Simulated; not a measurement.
**GaAs (F-43m): spin-orbit coupling beyond the local functionals**

How far does spin-orbit coupling move the gap of GaAs (F-43m)?

Program: the unnamed code. Level of theory: density functionals with and without spin-orbit coupling, plane waves, PAW. Results are calculated unless marked as measured.

**What was measured.**

- Gap 1.51 eV: band-edge emission energy from PL (direct gap at Gamma); photoluminescence, 633 nm excitation; 77 K; bulk crystal (MBE GaAs matrix around a thin InAs wetting layer on semi-insulating GaAs (100)) (“Photoluminescence of InAs/GaAs quantum dots under direct two-photon excitation”, 2020, pmc:7331710).

- Gap 1.42 eV: band-edge photoluminescence emission energy of the GaAs substrate; time-integrated photoluminescence; 300 K; bulk crystal ((001) GaAs substrate beneath GaBiAs epilayers) (“Investigation of the anisotropic electron g factor as a probe of the electronic structure of GaBixAs1-x/GaAs epilayers”, 2014, arxiv:1409.8467).

- Gap 1.418 ± 0.005 eV: direct gap E0 at Gamma from PR; modulated photoreflectance, low-field lineshape fit; 300 K; bulk crystal (semi-insulating GaAs(001) reference substrate) (“Evidence of valence band perturbations in GaAsN/GaAs(001): A combined variable-angle spectroscopic ellipsometry and modulated photoreflectance investigation”, 2008, arxiv:0805.2212).

- Gap 1.412 ± 0.01 eV: direct gap E0 at Gamma from ellipsometry; variable-angle spectroscopic ellipsometry, parametric critical-point fit; 300 K; bulk crystal (semi-insulating GaAs(001) reference substrate with native oxide) (“Evidence of valence band perturbations in GaAsN/GaAs(001): A combined variable-angle spectroscopic ellipsometry and modulated photoreflectance investigation”, 2008, arxiv:0805.2212).

## Step 1: Starting point

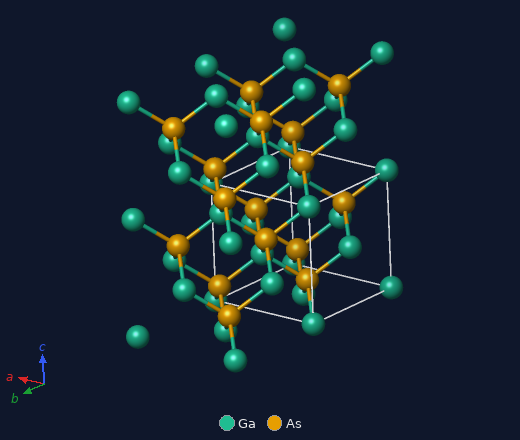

Start, viewed from a free direction; gallium teal, arsenic orange. 1×2×2 cells are drawn. This picture shows the conventional cell, with its axes. Bonds to atoms that aren't drawn are left out. Some periodic images of atoms are drawn too.

The cell and positions come from the Crystallography Open Database and are kept as given unless a step says otherwise. The default PAW set here is soft_2. Its files were made with PBE.

## Step 2: HSE06, 4×4×4 mesh

This step: DFT, HSE06, plane waves, PAW.

input.yaml reads:

```yaml
crystal:
  lattice:
    - [0.0, 2.82685, 2.82685]
    - [2.82685, 0.0, 2.82685]
    - [2.82685, 2.82685, 0.0]
  atoms:
    - { symbol: Ga, position: [0.0, 0.0, 0.0] }
    - { symbol: As, position: [0.25, 0.25, 0.25] }
kpoints:
  mp_grid: { grid: [4, 4, 4] }
  band_path:
    path:
      - [0.0, 0.0, 0.0]
      - [-0.5, -0.5, 0.0]
      - [-0.375, -0.375, 0.25]
      - [-0.375, 0.0, 0.375]
      - [0.0, 0.0, 0.5]
      - [-0.5, -0.25, 0.25]
    npoints: 1
hamiltonian:
  xc: hse06
scf:
  occupations: { method: fixed }
  n_extra_bands: 4
output:
  eigenvalues: true
```

Launch:

```console
$ dft run input.yaml --threads 3 --pin off --max-ram 92160MiB --backend cuda --events-out ev --progress --plain --runs-dir out --devices 1 --max-vram 13GiB  # rebuilt from the run's record
```

Numbers of over 12 decimals in the logs are rounded to 6 here.

The log of the run:

```text
scf.n_extra_bands = 4 over 14 filled bands (N_el = 28.0): the run solves 18 bands
GPUs: using 1 of 1 available (devices: 1).
Engine: dft, x86_64-unknown-linux-gnu
Pseudopotentials: kind: paw
Pseudopotential: Ga, paw, valence charge 13, recommended cutoff 420 eV (normal), Ga.paw
Pseudopotential: As, paw, valence charge 15, recommended cutoff 420 eV (normal), As.paw
Functional definition: HSE06
  parameter a = 0.25
  parameter omega = 0.11/bohr
  exchange = pbe_x - a*pbe_x_sr(omega) + a*exact_x_sr(omega)
  correlation = pbe_c
davidson cushion auto → on  (no smearing: the cushion is to keep the highest requested band from converging to the state above it; pin scf.eigensolver.cushion to override)
device memory: the entry about to start is reckoned to put 0.8 GiB on a device that reports 37.8 GiB free (of which the cap on the GPU budget leaves the run 13.0 GiB)
GPU FFT provider: cuFFT
GPU libraries: cuBLAS 13.8.2, cuFFT 12.4.0, cuSOLVER 12.3.4
Crystal: 2 atoms, lattice volume = 45.179 Å³
Basis set: ecut = 420 eV, 893 PW (Γ)
Bands: 18, of which v1, the nominal top of the filled ones, is band 14 counted from 1 (13 counted from 0)
Symmetry: 24 space group operations
Space group: F-43m (ITA 216), of the structure as read, at distance tolerance 3.6e-5 Å
k-points: 8 of 64 (time reversal used)
Non-local potential: Ga, projectors of the file, l = 0: 2, l = 1: 2, l = 2: 3, l = 3: 1
Non-local potential: As, projectors of the file, l = 0: 2, l = 1: 2, l = 2: 3, l = 3: 1
PAW form: soft (Blöchl's): semilocal exchange-correlation on the pseudo side does not see the compensation charge
PAW frozen core: Ga, regenerated for the run's functional, and the local potential with it (the file was generated under x = pbe(κ = 0.804, μ = 0.219515), c = pbe(β = 0.066725))
PAW frozen core: As, regenerated for the run's functional, and the local potential with it (the file was generated under x = pbe(κ = 0.804, μ = 0.219515), c = pbe(β = 0.066725))
PAW one-centre angular grid: Ga, 590 points (default); XC on 64 Gauss nodes
PAW one-centre angular grid: As, 590 points (default); XC on 64 Gauss nodes
Initial density: superposition of atomic densities (neutral atoms: chi_scale 0, normalization atom), corrected by the library's trained network
Initial wavefunctions: pseudopotential atomic-orbital guess
GPU buffer pool allocated for 19683 grid points (all kernels)
GPU transforms: local potential and band sums: pruned to the plane-wave sphere, on 25×27×27
Functional: x = pbe(κ = 0.804, μ = 0.219515), c = pbe(β = 0.066725), warm-up for x = pbe(κ = 0.804, μ = 0.219515) + 0.25 (exact − pbe) at short range (hse, ω = 0.207870 Å⁻¹), c = pbe(β = 0.066725); HSE06 as pw.x's `hse` composes it (authors' and Libxc's form: `xc: wpbeh`)
[...]
Frozen-core exchange: fock
SCF iter   1: F=—  HF=-8641.449650 eV  |F-HF|=—  |Δ(HF+E_count)|=         —  Δρ=6.97e-5  dr2=2.11e-6  ethr=1.13e-6  ⟨swp⟩=2.8  Hψ=334  notcnv=0
preconditioner: auto → none  [insulator: Δε(μ)=1.473 eV  Ē_g=17.965 eV  n_scr=14 (ndim 8)  ℏωp=23.4 eV  f_vac=0.088]
iter 2 solved again at ethr=5.96e-10 eV; its pass at ethr=5.98e-9 eV (dr2=1.67e-7 eV) is discarded
SCF iter   2: F=—  HF=-8641.449650 eV  |F-HF|=—  |Δ(HF+E_count)|=   7.57e-7  Δρ=2.77e-5  dr2=2.97e-7  ethr=5.96e-10  ⟨swp⟩=2.0  Hψ=886  notcnv=0
SCF iter   3: F=—  HF=-8641.449651 eV  |F-HF|=—  |Δ(HF+E_count)|=   7.31e-7  Δρ=1.60e-5  dr2=1.24e-7  ethr=5.96e-10  ⟨swp⟩=3.8  Hψ=472  notcnv=0
SCF iter   4: F=-8641.449651 eV  HF=-8641.449651 eV  |F-HF|=2.03e-8  |Δ(HF+E_count)|=   2.66e-8  Δρ=1.61e-6  dr2=2.95e-9  ethr=3.89e-10  ⟨swp⟩=3.0  Hψ=369  notcnv=0
SCF 3 converged in 4 iterations: F = -8641.449651 eV  dr2 = 2.95e-9
hybrid outer 2: dexx = +9.400e-7 eV, tail = 1.08e-7 eV, Δε = 2.88e-3 eV (about 1.84e-4 eV left of the loop's levels)
device memory: the entry about to start is reckoned to put 0.3 GiB on a device that reports 47.2 GiB free (of which the cap on the GPU budget leaves the run 13.0 GiB)
NSCF: frozen V_eff on 6 k-points
hybrid SCF converged: 2 outer / 11 inner (+3 warm-up), last move |dexx| = 9.40e-7 eV, tail = 1.08e-7 eV
Stability not checked: this state was not tested for a lower state beside it, because the functional holds exact exchange (a hybrid, or Hartree-Fock), whose exchange loop this test does not read (fock_operator; see scf.lower_state_search)
Free energy (F): -8641.449651 eV
Frozen-core exchange: fock
Harris-Foulkes:  -8641.449651 eV  (|F-HF|=2.03e-8)
Internal energy: -8641.449651 eV  (E = F + TS)
E sigma→0 (E₀):  -8641.449651 eV
Fermi energy:    7.789767 eV
--- Per-component energies (eV) ---
  E_band       = -386.391223
  E_kinetic    = 218.102759
  E_local      = -3921.360659  (includes V_loc(G=0)·N_el)
  E_nonlocal   = -244.354639
  E_hartree    = 1981.009032
  E_xc         = -119.318010
  E_vxc        = -109.944189  (∫ρ·V_xc dr)
  E_exx        = -109.414635  (= α·E_x^exact, valence–valence)
  E_paw        = -3746.737575  (= ΣΔE_a)
  E_vpaw       = -72.023822  (= ΣTr[D̂ρ^β])
  E_aug_tail   = -0.000141  (compensation charges beyond the density's cutoff)
  E_ewald      = -2698.727786
  E_core_change = -0.647998  (= ΣΔE_core)
  E_smearing   = -0.000000  (= −TS)
  E_closure    = 0.000000  (closes the sum)
  Σ components = -8641.449651   (vs F -8641.449651, Δ=0.00e0)
--- Band table (eV; the first three rows and the last of 8) ---
  k-point 0: bands = [... 10 lower, -6.1383, 7.7898, 7.7898, 7.7898, 9.2632, 12.3313, 12.3313, 12.3313]
  k-point 1: bands = [... 10 lower, -5.3903, 3.4108, 7.0676, 7.0676, 10.0760, 13.2488, 13.2488, 14.7418]
  k-point 2: bands = [... 10 lower, -4.2115, 0.5902, 6.5573, 6.5573, 9.5862, 13.2527, 13.2527, 16.4412]
  k-point 7: bands = [... 10 lower, -3.3229, 0.6321, 3.9669, 4.2008, 13.2574, 13.4354, 14.1857, 14.6591]
```

Run time: 11 s. Hardware: 1 × NVIDIA H100 80GB HBM3 (shared by 6 runs) with 3 threads of AMD EPYC 7R13 (Zen 3), shared host; peak memory 1 GiB.

The column dr2 measures how far the density is from self-consistency, as an energy; F and HF (Harris–Foulkes) agree once it is small.

This step gave:

- gap: 1.473 eV
- valence top at: Γ
- conduction bottom at: Γ
- least direct gap: 1.473 eV
- exact-exchange fraction: 0.25

The gap is direct, at Γ.

## Step 3: HSE06+SOC, 4×4×4 mesh

Spin-orbit coupling can split or shift the edges; a non-collinear run measures by how much.

This step: DFT, HSE06 with spin-orbit coupling, plane waves, PAW.

Changes to input.yaml since step 2:

```diff
@@ -22,4 +22,7 @@
 scf:
-  occupations: { method: fixed }
-  n_extra_bands: 4
+  occupations: { method: fermi_dirac, width: 0.02 }
+  n_extra_bands: 8
+magnetization:
+  noncollinear: true
+  spin_orbit: true
 output:
```

The log of the run:

```text
[...]
GPUs: using 1 of 1 available (devices: 1).
[...]
non-collinear run that drives no moment, with spin-orbit: no starting moment large enough to seed its density (crystal.atoms[].spin), no starting occupations that ask for one, no magnetisation constraint and no magnetic field, so the semilocal B_xc is pinned to zero
[...]
GPU FFT provider: cuFFT
GPU libraries: cuBLAS 13.8.2, cuFFT 12.4.0, cuSOLVER 12.3.4
Crystal: 2 atoms, lattice volume = 45.179 Å³
Basis set: ecut = 420 eV, 893 PW (Γ)
Bands: 36, of which v1, the nominal top of the filled ones, is band 28 counted from 1 (27 counted from 0)
Symmetry: 24 space group operations + 24 with time reversal
[...]
k-points: 8 of 64 (time reversal used)
Projection manifold: j_resolved (fully-relativistic pseudo-atomic orbitals)
[...]
GPU buffer pool allocated for 19683 grid points (all kernels)
[...]
SCF iter   1: F=—  HF=-8639.818308 eV  |F-HF|=—  |Δ(HF+E_count)|=         —  Δρ=3.84e-2  dr2=4.07e-1  dr2_m=0.00e0 (ungated)  ethr=1.00e-1  |M|=0.00e0 ∫|m|=0.00e0 μB  |m|>n=0.0e0 m-floor=0.0e0 τ_xc=0.0e0  β_m=0.30  ⟨swp⟩=4.5  Hψ=991  notcnv=0
[...]
SCF iter   6: F=-8639.869449 eV  HF=-8639.869449 eV  |F-HF|=3.72e-7  |Δ(HF+E_count)|=   3.11e-5  Δρ=1.28e-4  dr2=9.72e-6  dr2_m=0.00e0 (ungated)  ethr=6.43e-7  |M|=0.00e0 ∫|m|=0.00e0 μB  |m|>n=0.0e0 m-floor=0.0e0 τ_xc=0.0e0  ⟨swp⟩=4.0  Hψ=773  notcnv=0
SCF 1 stopped early in 6 iterations: F = -8639.869449 eV  dr2 = 9.72e-6
[...]
GPU FFT provider: cuFFT
GPU libraries: cuBLAS 13.8.2, cuFFT 12.4.0, cuSOLVER 12.3.4
Projection manifold: j_resolved (fully-relativistic pseudo-atomic orbitals)
[...]
GPU buffer pool allocated for 19683 grid points (all kernels)
[...]
Frozen-core exchange: fock
SCF iter   1: F=—  HF=-8640.113987 eV  |F-HF|=—  |Δ(HF+E_count)|=         —  Δρ=1.29e-2  dr2=2.90e-2  dr2_m=0.00e0 (ungated)  ethr=3.47e-7  |M|=0.00e0 ∫|m|=0.00e0 μB  |m|>n=0.0e0 m-floor=0.0e0 τ_xc=0.0e0  β_m=0.30  ⟨swp⟩=6.2  Hψ=1480  notcnv=0
[...]
SCF iter   7: F=-8640.103456 eV  HF=-8640.103461 eV  |F-HF|=5.29e-6  |Δ(HF+E_count)|=   1.12e-4  Δρ=1.62e-4  dr2=7.77e-6  dr2_m=0.00e0 (ungated)  ethr=3.82e-8  |M|=0.00e0 ∫|m|=0.00e0 μB  |m|>n=0.0e0 m-floor=0.0e0 τ_xc=0.0e0  ⟨swp⟩=4.0  Hψ=799  notcnv=0
SCF 2 stopped early in 7 iterations: F = -8640.103456 eV  dr2 = 7.77e-6
hybrid outer 1: dexx = +1.018e-2 eV, tail = 8.07e-5 eV
GPU FFT provider: cuFFT
GPU libraries: cuBLAS 13.8.2, cuFFT 12.4.0, cuSOLVER 12.3.4
Projection manifold: j_resolved (fully-relativistic pseudo-atomic orbitals)
GPU buffer pool allocated for 19683 grid points (all kernels)
[...]
Frozen-core exchange: fock
SCF iter   1: F=—  HF=-8640.103543 eV  |F-HF|=—  |Δ(HF+E_count)|=         —  Δρ=5.86e-5  dr2=1.03e-6  dr2_m=0.00e0 (ungated)  ethr=1.44e-6  |M|=0.00e0 ∫|m|=0.00e0 μB  |m|>n=0.0e0 m-floor=0.0e0 τ_xc=0.0e0  β_m=0.30  ⟨swp⟩=2.9  Hψ=630  notcnv=0
[...]
SCF iter   4: F=-8640.103547 eV  HF=-8640.103547 eV  |F-HF|=1.05e-9  |Δ(HF+E_count)|=   3.08e-9  Δρ=5.13e-6  dr2=1.61e-8  dr2_m=0.00e0 (ungated)  ethr=1.46e-11  |M|=0.00e0 ∫|m|=0.00e0 μB  |m|>n=0.0e0 m-floor=0.0e0 τ_xc=0.0e0  ⟨swp⟩=4.1  Hψ=1354  notcnv=0
eigensolver tolerance schedule calibrated: the retry pair's looser diagonalisation under-reported the residual by θ = 0.16 (0.11/decade); ethr = c·dr2/N_el runs at the constant in force after the calibration composes with the one it found (an armed cap, an earlier calibration), c = 8.3e-2
SCF 3 converged in 4 iterations: F = -8640.103547 eV  dr2 = 1.61e-8
[...]
NSCF: frozen V_eff on 6 k-points
[...]
Magnetization: |M| = 0.0000 μB,  M = (+0.0000, +0.0000, +0.0000) μB
Absolute magnetization: 0.0000 μB (∫|m|)
  site 0: m = (+0.0000, +0.0000, +0.0000) μB, |m| = 0.0000 μB  (R = 1.01 Å)
  site 1: m = (+0.0000, +0.0000, +0.0000) μB, |m| = 0.0000 μB  (R = 1.01 Å)
Free energy (F): -8640.103547 eV
Frozen-core exchange: fock
[...]
Internal energy: -8640.103547 eV  (E = F + TS)
E sigma→0 (E₀):  -8640.103547 eV
Fermi energy:    8.593404 eV
[...]
--- Band table (eV; the first three rows and the last of 8) ---
  k-point 0: bands = [... 24 lower, 7.9088, 7.9088, 7.9088, 7.9088, 9.2641, 9.2641, 12.2038, 12.2038, ... 4 higher]
  k-point 1: bands = [... 24 lower, 6.9522, 6.9522, 7.1779, 7.1813, 10.0752, 10.0752, 13.1874, 13.1874, ... 4 higher]
  k-point 2: bands = [... 24 lower, 6.4435, 6.4435, 6.6670, 6.6670, 9.5861, 9.5861, 13.2120, 13.2120, ... 4 higher]
  k-point 7: bands = [... 24 lower, 3.8923, 4.0277, 4.1822, 4.2261, 13.2059, 13.2580, 13.4058, 13.5111, ... 4 higher]
```

Elapsed: 29 s, on 1 × NVIDIA H100 80GB HBM3 (shared by 6 runs) with 3 threads; peak memory 1.3 GiB; 53 s of CPU time.

Numbers from this step:

| Item | Value |
| --- | --- |
| gap | 1.355 eV |
| valence top at | Γ |
| conduction bottom at | Γ |
| least direct gap | 1.355 eV |
| exact-exchange fraction | 0.25 |

The gap stands −0.12 eV against HSE06.

## Step 4: Together

Times are wall times on 1 × NVIDIA H100 80GB HBM3 (shared by 6 runs) with 3 threads of AMD EPYC 7R13 (Zen 3), shared host, good to a factor of about two.

```
level  gap (eV)  with coupling (eV)  change (eV)  time  with coupling
HSE06      1.47                1.36        −0.12  11 s           29 s
```

## Step 5: Summary of results

```json
{
 "HSE06": "1.47 eV",
 "HSE06+SOC": "1.36 eV"
}
```

In words: Spin-orbit coupling changes the gap by −0.12 eV and the least direct gap by −0.12 eV. Against experiment, by HSE06+SOC: the direct gap of 1.36 eV lies −0.15 eV from the measured 1.51 eV (exciton, 77 K, 2020); the direct gap of 1.36 eV lies −0.06 eV from the measured 1.42 eV (exciton, 300 K, 2014); the direct gap of 1.36 eV lies −0.06 eV from the measured 1.418 ± 0.005 eV (direct, 300 K, 2008); the direct gap of 1.36 eV lies −0.06 eV from the measured 1.412 ± 0.01 eV (direct, 300 K, 2008). An exciton line or allowed optical edge lies below the quasiparticle gap by the binding energy; a forbidden edge can push the onset above it. The lattice is static and excitons are left out.

[Paths, hosts, dates, memory and timing lines, banners, echoed tables and standing remarks are left out of the program output.]

[Logs are printed without paths, hosts, clocks, repeated set-up lines and the standing remarks that a program may print on its own settings, such as how far it seeks lower states.]

[Runs of the session that timed out or met a known fault of the program may be left out.]

[Cells called generated may have been cut or substituted from an entry of the Crystallography Open Database or the Materials Project.]

[Hosts, paths, dates, database ids (printed as entryN), source tags and the programs' standing remarks are cut or masked in the printed files.]

[A measured exciton line marks the direct gap, and lies below it by the binding energy; an indirect gap isn't to be set against it.]
